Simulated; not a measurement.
## Field-gradient calculation of TaN

The run: field-gradient calculation of TaN (P6₃/mmc, 4 atoms in the cell). Method and program: DFT, PBE, plane waves, PAW, spin-polarised.

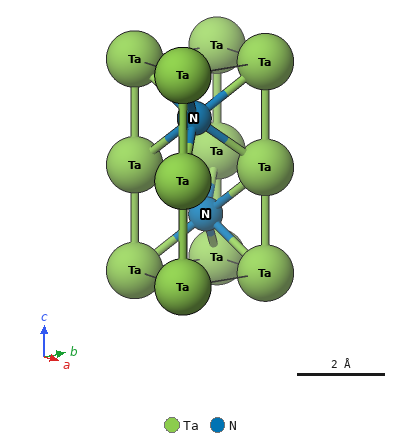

**Figure 1.** The structure (ball-and-stick view of the cell of the calculation, seen slightly off an axis).

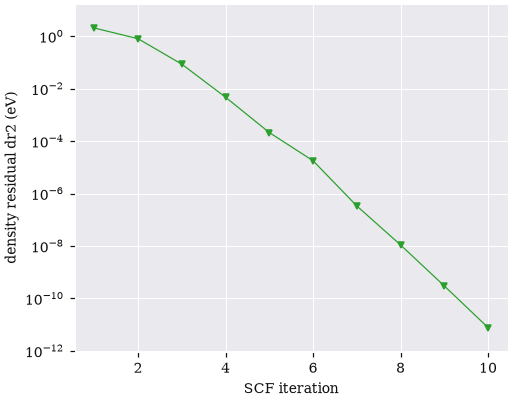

**Figure 2.** Convergence of the self-consistent field: density residual dr2 against the SCF iteration. The residual falls at every step.

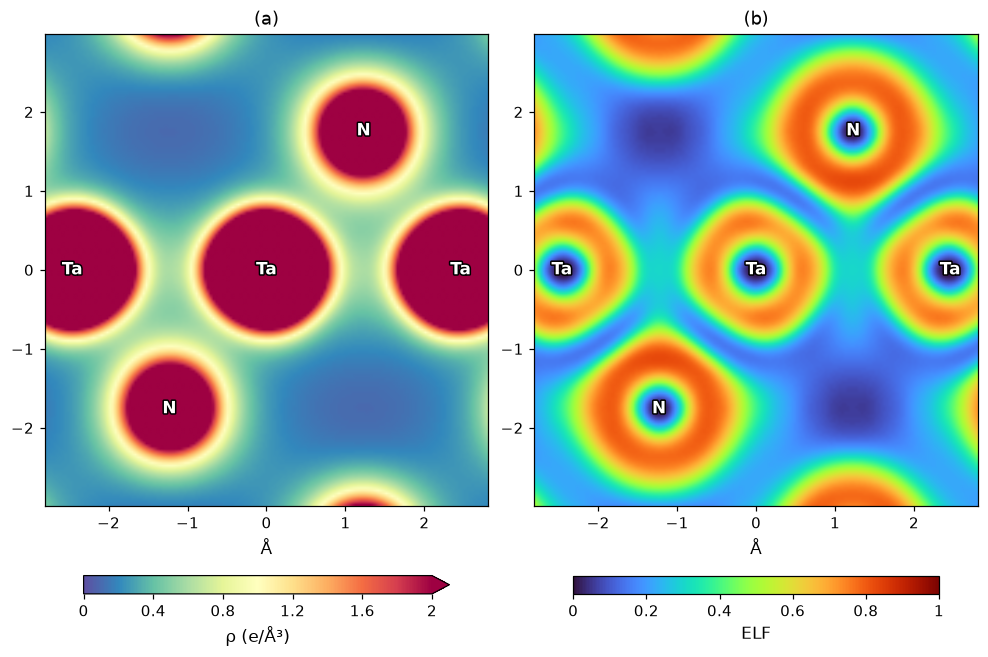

**Figure 3.** (a) valence pseudo-density; (b) electron localisation function on the (110) plane of the conventional cell. Atoms in the plane: Ta and N. Ta–N (2.15 Å): ρ is about 0.63 e/Å³ halfway; the ELF is about 0.15 at the midpoint (no shared pair; the contact is polar). Ta–Ta (2.46 Å): ρ is about 0.6 e/Å³ halfway; the ELF is about 0.30 at the midpoint; no localised pair between them. Away from the nuclei the density in this plane falls to 0.1 e/Å³ at its lowest. The strong features right at Ta lie inside the PAW spheres (semicore, d or f shells) and say nothing about bonding. In a PAW calculation such maps are meaningful between the atoms, not at the nuclei.

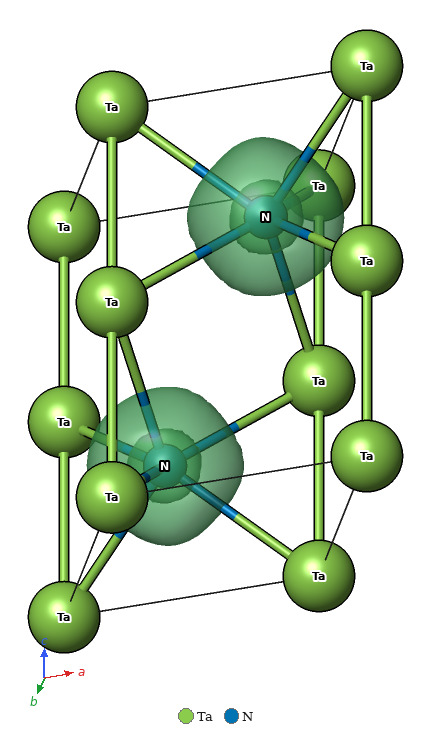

**Figure 4.** Isosurface of the electron localisation function at 0.65 (green), seen at an oblique angle. Only the valence region is drawn (cores and ρ < 0.01 e/Å³ removed). Sticks mark near contacts. The outline is the cell set on symmetry axes. Along the contacts the grid gives the following. Ta–N (2.15 Å): the ELF is about 0.15 at the midpoint (no shared pair; the contact is polar). Ta–Ta (2.46 Å): the ELF is about 0.30 at the midpoint (no shared electron pair).

These pictures come from the run below.

Input:
```yaml
crystal:
  lattice:
    - [3.0480019786, 0.0, 0.0]
    - [-1.5240009893, 2.6396471442, 0.0]
    - [0.0, 0.0, 4.918]
  atoms:
    - { symbol: Ta, position: [0.0, 0.0, 0.0], spin: 2.0 }
    - { symbol: Ta, position: [0.0, 0.0, 0.5], spin: 2.0 }
    - { symbol: "N", position: [0.3333333333, 0.6666666667, 0.25] }
    - { symbol: "N", position: [0.6666666667, 0.3333333333, 0.75] }
magnetization:
  spin_polarized: true
kpoints:
  mp_grid: { grid: [18, 18, 10] }
scf:
  occupations: { method: fermi_dirac, width: 0.05 }
hamiltonian:
  xc: pbe
  pseudopotentials: { kind: paw, frozen_core: stored }
output:
  forces: true
  stress: true
  populations: true
  efg: { quadrupole_moments_barn: { Ta: 3.17, "N": 0.02044 } }
  write_density: true
  write_potential: true
  elf: true
  volumetric_format: npy
basis:
  xc_grid: 2
```

Launch command:
```bash
dft run input.yaml --threads 1 --pin off --max-ram 3072MiB --backend cpu --events-out ev --progress --plain --runs-dir out
```

What the program printed:
```
Ta: output.efg is read without spin–orbit coupling, which moves field gradients at and beside such atoms by some per cent and up to a factor of two; PAW files take it under magnetization.noncollinear and magnetization.spin_orbit
Engine: dft, x86_64-unknown-linux-gnu
Pseudopotentials: kind: paw
Pseudopotential: Ta, paw, valence charge 13, recommended cutoff 420 eV (normal), Ta.paw
Pseudopotential: N, paw, valence charge 5, recommended cutoff 420 eV (normal), N.paw
Functional definition: PBE
  parameter kappa = 0.804
  parameter beta = 0.06672455060314922
  exchange = pbe_x(kappa = kappa, mu = beta*pi^2/3)
  correlation = pbe_c(beta = beta)
Crystal: 4 atoms, lattice volume = 39.569 Å³
Basis set: ecut = 420 eV, 785 PW (Γ), exchange–correlation on 48×48×72 points (8 copies of the dense FFT grid, shifted against one another)
Bands: 24, of which v1, the nominal top of the filled ones, is band 18 counted from 1 (17 counted from 0)
Symmetry: 24 space group operations
Space group: P63/mmc (ITA 194), of the structure as read, at distance tolerance 3.4e-5 Å
Magnetic group: BNS 194.263 (UNI 1493), of the structure as read, at distance tolerance 3.4e-5 Å
k-points: 222 of 3240
Non-local potential: Ta, projectors of the file, l = 0: 3, l = 1: 2, l = 2: 2, l = 3: 1
Non-local potential: N, projectors of the file, l = 0: 2, l = 1: 2, l = 2: 1
PAW form: soft (Blöchl's): semilocal exchange-correlation on the pseudo side does not see the compensation charge
PAW one-centre angular grid: Ta, 590 points (default); XC on 64 Gauss nodes
PAW one-centre angular grid: N, 110 points (default); XC on 64 Gauss nodes
Initial density: superposition of atomic densities (chi_scale 0.1, normalization cell, long waves kept (reshape's long-wave potential 0.00 eV rms))
Starting moments: Σ|m| = 4 μB on 2 of 4 sites
Initial wavefunctions: pseudopotential atomic-orbital guess
Functional: x = pbe(κ = 0.804, μ = 0.2195149727645171), c = pbe(β = 0.06672455060314922)
SCF iter   1: F=—  HF=-20633.407659 eV  |F-HF|=—  |Δ(HF+E_count)|=         —  Δρ=6.51e-2 (↑6.51e-2 ↓6.35e-2)  dr2=2.05e0  dr2_m=1.03e0  M=0.530 μB ∫|m|=0.689 μB  β_m=0.30  ethr=3.10e-3  ⟨swp⟩=6.0  Hψ=48997  notcnv=0
Mixer restart at iter 1: flushing history
preconditioner: auto → Kerker (q_TF=auto, 2.686 Å⁻¹)  [metal: Δε(μ)=0.003 eV  Ē_g=11.633 eV  σ=0.050 eV  W_gap=0.02  n_scr=10 (ndim 8)  ℏωp=26.4 eV  f_vac=0.000  D(μ)=1.89/eV (n_scr^D=22)]
spin=Collinear: Kerker preconditioning applied to the charge; magnetization (m = ρ↑ − ρ↓) channel mixes plain (no charge-response kernel on spin).
SCF iter   2: F=—  HF=-20633.185119 eV  |F-HF|=—  |Δ(HF+E_count)|=   2.23e-1  Δρ=4.58e-2 (↑4.52e-2 ↓4.58e-2)  dr2=8.00e-1  dr2_m=5.49e-1  M=0.424 μB ∫|m|=0.554 μB  β_m=0.59  ethr=3.10e-3  ⟨swp⟩=2.0  Hψ=15999  notcnv=0  defer=276
SCF iter   3: F=—  HF=-20633.503230 eV  |F-HF|=—  |Δ(HF+E_count)|=   3.18e-1  Δρ=1.23e-2 (↑9.83e-3 ↓1.23e-2)  dr2=8.54e-2  dr2_m=2.62e-2  M=0.156 μB ∫|m|=0.209 μB  β_m=0.74  ethr=2.22e-3  ⟨swp⟩=2.4  Hψ=17496  notcnv=0  defer=303
SCF iter   4: F=—  HF=-20633.503492 eV  |F-HF|=—  |Δ(HF+E_count)|=   2.62e-4  Δρ=2.28e-3 (↑2.28e-3 ↓1.87e-3)  dr2=4.69e-3  dr2_m=5.35e-4  M=0.024 μB ∫|m|=0.040 μB  β_m=0.87  ethr=2.37e-4  ⟨swp⟩=2.4  Hψ=20335  notcnv=0  defer=288
SCF iter   5: F=—  HF=-20633.507650 eV  |F-HF|=—  |Δ(HF+E_count)|=   4.16e-3  Δρ=4.39e-4 (↑4.39e-4 ↓3.91e-4)  dr2=2.11e-4  dr2_m=7.74e-6  M=0.001 μB ∫|m|=0.003 μB  β_m=0.93  ethr=1.30e-5  ⟨swp⟩=2.2  Hψ=17406  notcnv=0  defer=284
SCF iter   6: F=—  HF=-20633.507685 eV  |F-HF|=—  |Δ(HF+E_count)|=   3.52e-5  Δρ=1.17e-4 (↑1.07e-4 ↓1.17e-4)  dr2=1.77e-5  dr2_m=5.60e-8  M=0.000 μB ∫|m|=0.000 μB  β_m=0.97  ethr=5.86e-7  ⟨swp⟩=2.0  Hψ=14638  notcnv=0  defer=284
SCF iter   7: F=—  HF=-20633.507697 eV  |F-HF|=—  |Δ(HF+E_count)|=   1.14e-5  Δρ=2.23e-5 (↑1.96e-5 ↓2.23e-5)  dr2=3.35e-7  dr2_m=4.78e-8  M=-0.000 μB ∫|m|=0.000 μB  β_m=0.98  ethr=4.93e-8  ⟨swp⟩=2.1  Hψ=15031  notcnv=0  defer=284
SCF iter   8: F=—  HF=-20633.507697 eV  |F-HF|=—  |Δ(HF+E_count)|=   1.65e-7  Δρ=5.04e-6 (↑5.04e-6 ↓4.10e-6)  dr2=1.09e-8  dr2_m=4.40e-9  M=-0.000 μB ∫|m|=0.000 μB  β_m=0.99  ethr=9.30e-10  ⟨swp⟩=2.3  Hψ=17344  notcnv=0  defer=284
SCF iter   9: F=—  HF=-20633.507697 eV  |F-HF|=—  |Δ(HF+E_count)|=   7.64e-9  Δρ=8.82e-7 (↑8.82e-7 ↓6.67e-7)  dr2=2.98e-10  dr2_m=8.91e-11  M=-0.000 μB ∫|m|=0.000 μB  β_m=1.00  ethr=3.02e-11  ⟨swp⟩=2.2  Hψ=16582  notcnv=0  defer=284
SCF iter  10: F=-20633.507697 eV  HF=-20633.507697 eV  |F-HF|=3.64e-12  |Δ(HF+E_count)|=  2.95e-10  Δρ=1.21e-7 (↑8.93e-8 ↓1.21e-7)  dr2=7.69e-12  dr2_m=1.17e-12  M=-0.000 μB ∫|m|=0.000 μB  ethr=1.00e-12  ⟨swp⟩=7.2  Hψ=56551  notcnv=0
SCF 1 converged in 10 iterations: F = -20633.507697 eV  dr2 = 7.69e-12
  greatest PAW one-centre occupation: 0.999 electrons in one spin orbital (limit 2), on the Ta atom at site 1 (counted from 0), in its partial waves of l = 0
WARN: the starting moments were not kept: the SCF closed with an absolute magnetisation of 2.5e-6 μB, where they sum to 4 μB in size (2 sites). That is at most 0.1 of that sum. Measured as dr2_m measures the in/out step, that magnetisation stands 6.3e-13 eV from none, at or under the dr2_threshold of 1.0e-7 eV: it is no larger than a step whose dr2_m would equal this threshold. The system may hold no moment; this SCF shows only that its start led to no more than that. To try another start: raise the starting moments (crystal.atoms[].spin, magnetization.per_species, magnetization.initial_magnetization, or on a non-collinear deck that types none of these the spinor_matrix: blocks that start its atoms; where the total moment is fixed, keep their sum and leave initial_magnetization as it is; typed ones take the place of any that the run laid by itself, positive ones on a crystal's lanthanoids without a Hubbard term where scf.initial_density.shell_occupations: [] is typed) or, if the notice of its spin-set hold's release reads "site moments contracting" or "site moments show no strong build", lengthen the hold (scf.mixing.spin_hold: { on: { confirm: 4 } }). Each may lead to a state that holds a moment. A second SCF, from the converged charge density, with the starting moments and any scf.initial_density.shell_occupations laid on it anew, would have followed, and was not run: the deck does not ask for one (magnetization.retry_lost_moments is false, the default). To let it run, set magnetization.retry_lost_moments: true and run the deck again, where that key's refused combinations let it; where memory then withholds it, that run's warning says so.
SCF converged after 10 iterations
Magnetization: -0.0000 μB (18.0000 up, 18.0000 down)
Absolute magnetization: 0.0000 μB (∫|ρ↑−ρ↓|, with the PAW one-centre terms)
Spin contamination: 0.0000 ħ² per cell (⟨S²⟩ above its minimum at these occupations)
Per-site moments (μB) at R_I (Å): [(-4.229690566107687e-7, 0.8855254118781838), (-4.2296905660774714e-7, 0.885525411878184), (2.4531449193420907e-8, 0.885525411878184), (2.4531449190472687e-8, 0.8855254118781838)]
Free energy (F): -20633.507697 eV
Harris-Foulkes:  -20633.507697 eV  (|F-HF|=3.64e-12)
Internal energy: -20633.489635 eV  (E = F + TS)
E sigma→0 (E₀):  -20633.498666 eV
Entropy (-TS):   -0.018062 eV (-4.515 meV/atom)
Fermi energy:    22.952679 eV
--- Per-component energies (eV) ---
  E_band       = -33.011967
  E_kinetic    = 1021.812281
  E_local      = -1150.207702  (includes V_loc(G=0)·N_el)
  E_nonlocal   = 125.276774
  E_hartree    = 405.868480
  E_xc         = -565.392231
  E_vxc        = -572.032844  (∫ρ·V_xc dr)
  E_paw        = -17052.222785  (= ΣΔE_a)
  E_vpaw       = -269.597978  (= ΣTr[D̂ρ^β])
  E_aug_tail   = 0.000547  (compensation charges beyond the density's cutoff)
  E_ewald      = -3418.625000
  E_smearing   = -0.018062  (= −TS)
  E_closure    = 0.000000  (closes the sum)
  Σ components = -20633.507697   (vs F -20633.507697, Δ=0.00e0)
--- Forces (eV/Å), atoms counted from 1 ---
  atom   1  Ta     0.00000000     0.00000000    -0.00000000
  atom   2  Ta     0.00000000    -0.00000000     0.00000000
  atom   3  N      0.00000000    -0.00000000     0.00000000
  atom   4  N      0.00000000     0.00000000     0.00000000
  max |Σ_I F_I| component: 5.55e-17 eV/Å
--- Stress (GPa, compression-positive) ---
       30.890063       0.000000       0.000000
        0.000000      30.890063       0.000000
        0.000000       0.000000     116.785919
  P = ⅓ Tr σ = 59.5220 GPa (595.220 kbar)
--- PAW observables at the nuclei: V_zz in 10²¹ V/m², potentials from the cell's mean, atoms counted from 1 ---
  atom   1  Ta V_zz =   -18.527602   η = 0.0000   by run symmetry: allowed   C_q = -1420.1455 MHz
            electrostatic potential = -14504.553786 V   contact ρ = 8154452.839297 e/Å³   contact ρ_s (e/Å³): all electrons +0.000007, valence +0.000006
  atom   2  Ta V_zz =   -18.527602   η = 0.0000   by run symmetry: allowed   C_q = -1420.1455 MHz
            electrostatic potential = -14504.553786 V   contact ρ = 8154452.839297 e/Å³   contact ρ_s (e/Å³): all electrons +0.000007, valence +0.000006
  atom   3  N  V_zz =    +0.525175   η = 0.0000   by run symmetry: allowed   C_q = +0.2596 MHz
            electrostatic potential = -532.207431 V   contact ρ = 1413.823118 e/Å³   contact ρ_s (e/Å³): all electrons +0.000001, valence +0.000001
  atom   4  N  V_zz =    +0.525175   η = 0.0000   by run symmetry: allowed   C_q = +0.2596 MHz
            electrostatic potential = -532.207431 V   contact ρ = 1413.823118 e/Å³   contact ρ_s (e/Å³): all electrons +0.000001, valence +0.000001
--- Band table (eV; the first three rows and the last of 444) ---
  k-point 0 ↑: bands = ["-45.9033", "-45.5978", "-14.1980", "-12.3373", "-12.3373", "-11.9620", "-11.9620", "-11.1464", "3.9793", "7.3483", "12.8315", "15.0602", "15.0602", "17.6843", "19.3052", "19.3052", "19.3270", "21.1109", "21.1109", "22.3449", "22.3449", "25.7497", "27.2959", "28.0157"]
  k-point 1 ↑: bands = ["-45.8959", "-45.6054", "-14.1345", "-12.3285", "-12.3285", "-11.9715", "-11.9715", "-11.2365", "4.0522", "7.2273", "12.9916", "15.1247", "15.1247", "17.6975", "19.0543", "19.0543", "19.3419", "21.1958", "21.1958", "22.6010", "22.6010", "25.9259", "27.2414", "27.7721"]
  k-point 2 ↑: bands = ["-45.8746", "-45.6275", "-13.9479", "-12.3028", "-12.3028", "-11.9993", "-11.9993", "-11.4919", "4.2618", "6.9039", "13.4297", "15.3156", "15.3156", "17.5488", "18.4839", "18.4839", "19.6118", "21.4473", "21.4473", "23.1410", "23.1410", "26.3982", "26.9140", "27.2301"]
  k-point 221 ↓: bands = ["-45.6939", "-45.6939", "-12.7448", "-12.7448", "-12.7029", "-12.7029", "-12.6017", "-12.6017", "6.2935", "6.2935", "14.5794", "14.5794", "16.0862", "16.0862", "16.8121", "16.8121", "22.5350", "22.5350", "24.2635", "24.2635", "25.4842", "25.4842", "27.9545", "27.9545"]
--- Löwdin populations: 4 sites ---
  site symbol       q [e]    m [muB]
     0     Ta     12.2599    -0.0000
     1     Ta     12.2599    -0.0000
     2      N      5.6703     0.0000
     3      N      5.6703     0.0000
  spilling = 0.003876 (of n_electrons = 36.000000)
```

File populations.tsv:
```
# site	symbol	l	j	q_up	q_dn
# orbitals = lowdin
# n_electrons = 36.000000
# spilling = 0.003876
0	Ta	0_5S	-	0.964078	0.964078
0	Ta	0_6S	-	0.244154	0.244154
0	Ta	1_5P	-	2.984770	2.984770
0	Ta	2_5D	-	1.936962	1.936963
1	Ta	0_5S	-	0.964078	0.964078
1	Ta	0_6S	-	0.244154	0.244154
1	Ta	1_5P	-	2.984770	2.984770
1	Ta	2_5D	-	1.936962	1.936963
2	N	0_2S	-	0.719433	0.719433
2	N	1_2P	-	2.115719	2.115719
3	N	0_2S	-	0.719433	0.719433
3	N	1_2P	-	2.115719	2.115719
```

File rho_z.tsv:
```
# z_ang	rho[e/angstrom^3]	rho_spin[e/angstrom^3]
# format = dft-planar-average/11
# lattice	3.048001979	0.000000000	0.000000000
# lattice	-1.524000989	2.639647144	0.000000000
# lattice	0.000000000	0.000000000	4.918000000
# sites	4
# site	73	0.000000000	0.000000000	0.000000000
# site	73	0.000000000	0.000000000	2.459000000
# site	7	0.000000000	1.759764763	1.229500000
# site	7	1.524000989	0.879882381	3.688500000
0.000000	1.202262e0	-1.937196e-7
0.136611	1.182471e0	-2.000270e-7
0.273222	1.114110e0	-2.058212e-7
0.409833	9.938879e-1	-1.857719e-7
0.546444	8.536645e-1	-1.310455e-7
0.683056	7.509734e-1	-6.074727e-8
0.819667	7.240222e-1	-3.380699e-9
0.956278	7.578418e-1	2.256413e-8
1.092889	8.012380e-1	1.604193e-8
1.229500	8.179825e-1	5.833760e-9
1.366111	8.012380e-1	1.604193e-8
1.502722	7.578418e-1	2.256413e-8
1.639333	7.240222e-1	-3.380699e-9
1.775944	7.509734e-1	-6.074727e-8
1.912556	8.536645e-1	-1.310455e-7
2.049167	9.938879e-1	-1.857719e-7
2.185778	1.114110e0	-2.058212e-7
2.322389	1.182471e0	-2.000270e-7
2.459000	1.202262e0	-1.937196e-7
2.595611	1.182471e0	-2.000270e-7
2.732222	1.114110e0	-2.058212e-7
2.868833	9.938879e-1	-1.857719e-7
3.005444	8.536645e-1	-1.310455e-7
3.142056	7.509734e-1	-6.074727e-8
3.278667	7.240222e-1	-3.380699e-9
3.415278	7.578418e-1	2.256413e-8
3.551889	8.012380e-1	1.604193e-8
3.688500	8.179825e-1	5.833760e-9
3.825111	8.012380e-1	1.604193e-8
3.961722	7.578418e-1	2.256413e-8
4.098333	7.240222e-1	-3.380699e-9
4.234944	7.509734e-1	-6.074727e-8
4.371556	8.536645e-1	-1.310455e-7
4.508167	9.938879e-1	-1.857719e-7
4.644778	1.114110e0	-2.058212e-7
4.781389	1.182471e0	-2.000270e-7
```

File v_z.tsv:
```
# z_ang	v_es[eV]	v_tot_up[eV]	v_tot_dn[eV]
# format = dft-planar-average/11
# xc	pbe
# density_cutoff_ev	1680
# datasets	Ta=:simpson_from_first_knot:soft	N=:simpson_from_first_knot:soft
# lattice	3.048001979	0.000000000	0.000000000
# lattice	-1.524000989	2.639647144	0.000000000
# lattice	0.000000000	0.000000000	4.918000000
# sites	4
# site	73	0.000000000	0.000000000	0.000000000
# site	73	0.000000000	0.000000000	2.459000000
# site	7	0.000000000	1.759764763	1.229500000
# site	7	1.524000989	0.879882381	3.688500000
0.000000	2.024615e0	-1.304638e1	-1.304638e1
0.136611	2.702023e0	-1.226656e1	-1.226656e1
0.273222	4.550887e0	-1.011971e1	-1.011972e1
0.409833	7.162353e0	-7.069770e0	-7.069773e0
0.546444	9.689428e0	-4.081868e0	-4.081871e0
0.683056	1.127410e1	-2.126780e0	-2.126782e0
0.819667	1.187900e1	-1.313304e0	-1.313305e0
0.956278	1.188121e1	-1.272067e0	-1.272067e0
1.092889	1.165278e1	-1.577634e0	-1.577633e0
1.229500	1.151101e1	-1.779482e0	-1.779481e0
1.366111	1.165278e1	-1.577634e0	-1.577633e0
1.502722	1.188121e1	-1.272067e0	-1.272067e0
1.639333	1.187900e1	-1.313304e0	-1.313305e0
1.775944	1.127410e1	-2.126780e0	-2.126782e0
1.912556	9.689428e0	-4.081868e0	-4.081871e0
2.049167	7.162353e0	-7.069770e0	-7.069773e0
2.185778	4.550887e0	-1.011971e1	-1.011972e1
2.322389	2.702023e0	-1.226656e1	-1.226656e1
2.459000	2.024615e0	-1.304638e1	-1.304638e1
2.595611	2.702023e0	-1.226656e1	-1.226656e1
2.732222	4.550887e0	-1.011971e1	-1.011972e1
2.868833	7.162353e0	-7.069770e0	-7.069773e0
3.005444	9.689428e0	-4.081868e0	-4.081871e0
3.142056	1.127410e1	-2.126780e0	-2.126782e0
3.278667	1.187900e1	-1.313304e0	-1.313305e0
3.415278	1.188121e1	-1.272067e0	-1.272067e0
3.551889	1.165278e1	-1.577634e0	-1.577633e0
3.688500	1.151101e1	-1.779482e0	-1.779481e0
3.825111	1.165278e1	-1.577634e0	-1.577633e0
3.961722	1.188121e1	-1.272067e0	-1.272067e0
4.098333	1.187900e1	-1.313304e0	-1.313305e0
4.234944	1.127410e1	-2.126780e0	-2.126782e0
4.371556	9.689428e0	-4.081868e0	-4.081871e0
4.508167	7.162353e0	-7.069770e0	-7.069773e0
4.644778	4.550887e0	-1.011971e1	-1.011972e1
4.781389	2.702023e0	-1.226656e1	-1.226656e1
```

Key numbers:

```tsv
quantity	value
outcome	converged
space group (tolerance 0.01 Å)	P6₃/mmc (194)
electrons treated	36
free energy	−20633.5077 eV
Fermi energy	22.953 eV
net moment of the cell	0.00 μB
integrated absolute moment	0.00 μB
pressure	59.52 GPa
field gradient V_zz (10²¹ V/m²)	Ta −18.53, Ta −18.53, N 0.53, N 0.53
largest force (length of the vector), held atoms and coordinates included	under 0.001 eV/Å
hardware	1 thread of Intel Xeon @ 2.50GHz (Skylake/Cascade Lake), 189 GiB of memory available, shared host
wall time	78 s
peak memory	0.64 GiB
```

Notes:

Settings chosen away from the usual ones: basis.xc_grid = 2. The source structure is a doubtful database entry. Warnings of the run: the field gradients leave out spin–orbit coupling; some starting moments were not kept. Spin–orbit coupling is left out, which matters for Ta.
